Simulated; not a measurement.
# TiO2 (model structure): what the settings do to the optical spectrum, part 2 of 2

How far do the settings move the optical read-outs of TiO2 (model structure)? The cell was made here by substitution or stacking, whether or not such a phase is known.

DFT, PBE, plane-wave PAW, default files, scalar-relativistic, independent-particle optical response without local fields.

So far. Step 4 (Functional PBEsol): The static polarisability goes from 2.30 to 2.33 Å, the least direct gap goes from 2.89 to 2.87 eV, the onset goes from 2.89 to 2.87 eV and the strongest peak goes from 7.16 to 7.21 eV, at about the same cost. Step 5 (Sum at the mesh points, 18×18×1): The static polarisability stays at 2.30 Å and the least direct gap stays at 2.89 eV, in 62 % of the base run's time.

### 7. Line width, 0.3 eV

The broadening is typed; it stands in for lifetimes and for the finite mesh, and it sets peak heights.

File input.yaml:

```yaml
crystal:
  lattice:
    - [2.9892020746, -6.66518e-05, 0.0]
    - [1.4946573733, 2.5886924081, 0.0]
    - [0.0, 0.0, 16.93]
  atoms:
    - { symbol: Ti, position: [-0.0003509873, -0.0003509873, 0.500001975] }
    - { symbol: O, position: [0.3329245625, 0.3329245625, 0.5570009524] }
    - { symbol: O, position: [0.6662518248, 0.6662518248, 0.4429990476] }
kpoints:
  mp_grid: { grid: [10, 10, 1] }
scf:
  occupations: { method: fixed }
hamiltonian:
  xc: pbe
  pseudopotentials: { kind: paw }
output:
  optics:
    e_range: [0, 12]
    de: 0.05
    sigma: 0.3
    nscf_kmesh: { grid: [18, 18, 1] }
    bands: { spectra_wanted_up_to: 12 }
```

The run is started by

```console
> dft run input.yaml --threads 4 --pin off --max-ram 8192MiB --backend cpu --events-out ev --progress --plain --runs-dir out
```

Numbers of over 12 decimals in the logs are rounded to 6 here.

The log of the run:

```text
[...]
Crystal: 3 atoms, lattice volume = 131.008 Å³
Basis set: ecut = 420 eV, 2481 PW (Γ)
Bands: 16, of which v1, the nominal top of the filled ones, is band 12 counted from 1 (11 counted from 0)
[...]
k-points: 31 of 100 (time reversal used)
[...]
SCF 1 converged in 11 iterations: F = -3638.318366 eV  dr2 = 3.07e-12
[...]
SCF converged after 11 iterations
Free energy (F): -3638.318366 eV
[...]
Fermi energy:    -4.307969 eV
[...]
(head of the table of spectra)
# eps_inf(xx yy zz) = 2.711847 2.711859 1.910488
# eps_inf_bands = all
# eps_inf_summed_bands(xx yy zz) = 2.636471 2.636494 1.803521
# eps_inf_completed(xx yy zz) = 2.711847 2.711859 1.910488
# k_sum = mesh_cells
# eps2_relative_error = 0.0050
# eps_inf_relative_error = 0.0043
# f_sum_n_eff(xx yy zz) = 10.516068 10.516106 8.838044 of n_electrons = 24.000000
# f_sum_n_eff_momentum_only(xx yy zz) = 8.906757 8.906777 7.594386
# n_bands = 28
# n_bands_set_by = photon_energy
# valid_up_to_ev = 16.164939
# evaluated_top_ev = 78.900000
# all_electron_strengths = true
# band_completion = completed
# lanczos_steps = 13
# wanted_up_to_ev = 12.000000
# change_inside_cells = 0.0036 (estimated)
```

It took 16 s on 4 threads of Intel Xeon Platinum 8488C (Sapphire Rapids), shared host; peak memory 0.95 GiB; 61 s of CPU time.

Read-outs, printed or worked out from the files:

| Quantity | Value |
| --- | --- |
| static polarisability along x | 2.306 Å |
| onset (0.5 % absorbance, or the direct gap if higher) | 2.891 eV |
| strongest absorbance peak | 7.070 eV |
| peak absorbance | 16.09 % |
| bands summed | 28 |
| spectra valid up to | 16.16 eV |
| program's estimate of the k-sum error in Im epsilon | 0.5 % |
| electrons in the f-sum | 10.52 |

The absorbance of the free sheet has structure finer than the step of the table below, so its rows give means over 0.5 eV, whole bins alone (the curve runs from 0 to 12 eV). Peaks (eV: height): base run 3.70: 7.13, 4.40: 12.9, 5.50: 9.51, 6.05: 16.6, 7.15: 18.1, 7.95: 15.8, 9.75: 8.30; line width, 0.3 eV 4.45: 9.81, 7.05: 16.1.

The runs together. The absorbance of the free sheet by photon energy; means over each step:

```csv
photon energy (eV),base run (%),"line width, 0.3 eV (%)"
2.0,0,4.2e-4
2.5,0.00473,0.202
3.0,2.66,2.67
3.5,6.04,5.57
4.0,5.63,6.60
4.5,10.1,9.18
5.0,6.99,7.23
5.5,6.93,7.12
6.0,10.8,10.8
6.5,13.0,13.4
7.0,16.4,15.5
7.5,10.8,12.1
8.0,10.9,10.0
8.5,4.56,5.34
9.0,4.38,4.35
9.5,4.48,4.39
10.0,3.43,3.50
10.5,1.36,1.46
11.0,1.14,1.16
11.5,1.06,1.06
```

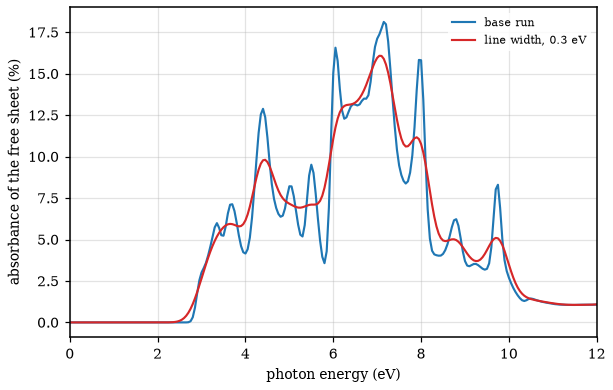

Absorbance of the free sheet, plotted against photon energy.

The static polarisability hardly moves (2.303 to 2.306 Å), the least direct gap stays at 2.89 eV, the onset stays at 2.89 eV and the strongest peak goes from 7.16 to 7.07 eV, at about the same cost.

### 8. Open boundary along the normal

Images of the sheet along the normal can still act on each other, so their distance or their coupling is changed.

input.yaml, as its differences from that of step 7:

```diff
@@ -9,2 +9,3 @@
     - { symbol: O, position: [0.6662518248, 0.6662518248, 0.4429990476] }
+  periodic: [true, true, false]
 kpoints:
@@ -20,3 +21,3 @@
     de: 0.05
-    sigma: 0.3
+    sigma: 0.1
     nscf_kmesh: { grid: [18, 18, 1] }
```

The log of the run:

```text
[...]
Crystal: 3 atoms, lattice volume = 214.040 Å³
Basis set: ecut = 420 eV, 4053 PW (Γ)
Bands: 16, of which v1, the nominal top of the filled ones, is band 12 counted from 1 (11 counted from 0)
[...]
k-points: 31 of 100 (time reversal used)
[...]
SCF 1 converged in 12 iterations: F = -3638.318392 eV  dr2 = 3.85e-12
[...]
SCF converged after 12 iterations
Free energy (F): -3638.318392 eV
[...]
Fermi energy:    -8.301118 eV
[...]
(head of the table of spectra)
# eps_inf(xx yy zz) = 2.046242 2.046256 1.556592
# eps_inf_bands = all
# eps_inf_summed_bands(xx yy zz) = 1.989290 1.989303 1.483267
# eps_inf_completed(xx yy zz) = 2.046242 2.046256 1.556592
# k_sum = mesh_cells
# eps2_relative_error = 0.0010
# eps_inf_relative_error = 0.0045
# f_sum_n_eff(xx yy zz) = 9.786336 9.786384 8.316199 of n_electrons = 24.000000
# f_sum_n_eff_momentum_only(xx yy zz) = 8.270551 8.270580 7.129446
# n_bands = 29
# n_bands_set_by = photon_energy
# valid_up_to_ev = 14.755774
# evaluated_top_ev = 73.800000
# all_electron_strengths = true
# band_completion = completed
# lanczos_steps = 12
# wanted_up_to_ev = 12.000000
# change_inside_cells = 0.0027 (estimated)
```

It took 28 s on 4 threads; peak memory 1.2 GiB; 1.8 min of CPU time.

Read-outs, printed or worked out from the files:

* static polarisability along x: 2.303 Å
* strongest absorbance peak: 7.161 eV
* peak absorbance: 18.14 %
* bands summed: 29
* spectra valid up to: 14.76 eV
* program's estimate of the k-sum error in Im epsilon: 0.1 %
* electrons in the f-sum: 9.786

The absorbance of the free sheet has structure finer than the step of the table below, so its rows give means over 0.5 eV, whole bins alone (the curve runs from 0 to 12 eV). Peaks (eV: height): base run 3.70: 7.13, 4.40: 12.9, 5.50: 9.51, 6.05: 16.6, 7.15: 18.1, 7.95: 15.8, 9.75: 8.30; open boundary along the normal 3.70: 7.13, 4.40: 12.9, 5.50: 9.51, 6.05: 16.6, 7.15: 18.1, 7.95: 15.8, 9.75: 8.38.

The runs together. Table of absorbance of the free sheet by photon energy; means over each step:

```csv
photon energy (eV),base run (%),open boundary along the normal (%)
2.0,0,0
2.5,0.00473,0.00471
3.0,2.66,2.66
3.5,6.04,6.04
4.0,5.63,5.63
4.5,10.1,10.1
5.0,6.99,6.99
5.5,6.93,6.93
6.0,10.8,10.8
6.5,13.0,13.0
7.0,16.4,16.4
7.5,10.8,10.8
8.0,10.9,11.0
8.5,4.56,4.57
9.0,4.38,4.30
9.5,4.48,4.43
10.0,3.43,3.74
10.5,1.36,1.18
11.0,1.14,0.886
11.5,1.06,1.15
```

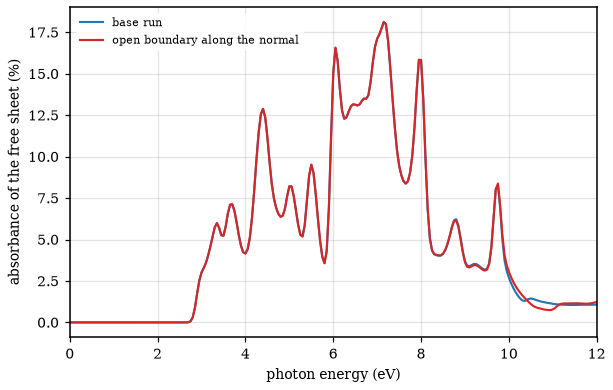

Absorbance of the free sheet, plotted against photon energy.

The static polarisability stays at 2.30 Å, the least direct gap stays at 2.89 eV, the onset stays at 2.89 eV and the strongest peak stays at 7.16 eV, at 1.7 times the base run's time.

### 9. Cost and result

Missteps, static runs and runs along another axis are left out of this table.

Times are for 4 threads of Intel Xeon Platinum 8488C (Sapphire Rapids), shared host. The runs compared:

```csv
no.,run,static polarisability along x (Å),least direct gap on the mesh (eV),time,memory (GiB)
1,spectrum,2.303,2.891,17 s,0.95
2,functional PBEsol,2.334,2.865,17 s,0.95
3,"sum at the mesh points, 18×18×1 (k not converged)",2.302,2.891,11 s,0.76
4,"line width, 0.3 eV",2.306,2.891,16 s,0.95
5,open boundary along the normal,2.303,2.891,28 s,1.2
```

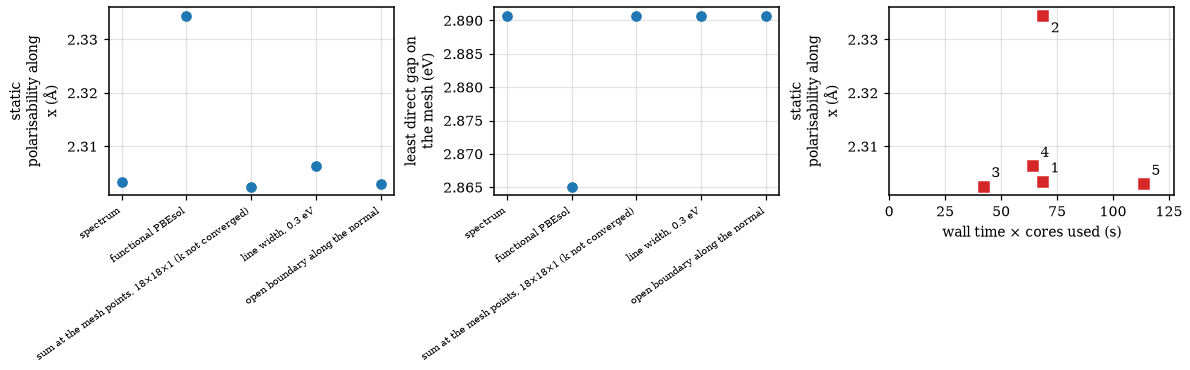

The series as plots; the last panel sets the first result against cost, with the runs numbered as in the table.

### 10. Outcome

| Quantity | Value |
| --- | --- |
| static polarisability along x | 2.30 Å |
| onset (0.5 % absorbance, or the direct gap if higher) | 2.89 eV |
| strongest absorbance peak | 7.16 eV |
| peak absorbance | 18.1 % |

What this shows: The static polarisability, missteps apart, moves most in “functional PBEsol” (+1 %). It changes by under 1 % in “line width, 0.3 eV”, “sum at the mesh points, 18×18×1” and “open boundary along the normal”. Lines 0.1 eV wide carry a tail of absorption under the direct gap, past the threshold already at 2.82 eV. Excitons and phonon-assisted transitions are missing, and so are local fields; PBE gaps are as a rule too small, which pulls the onset down and the polarisability up. In the base run ε includes the program's bounded estimate of what the bands above those summed add. In the base run the cell is 16.9 Å high, and the in-plane polarisability is (ε − 1) times that height over 4π; a run in another cell uses its own height.

[Logs are printed without paths, hosts, clocks, repeated set-up lines and the standing remarks that a program may print on its own settings, such as how far it seeks lower states.]

[Hosts, paths, dates, database ids (printed as entryN), source tags and the programs' standing remarks are cut or masked in the printed files.]
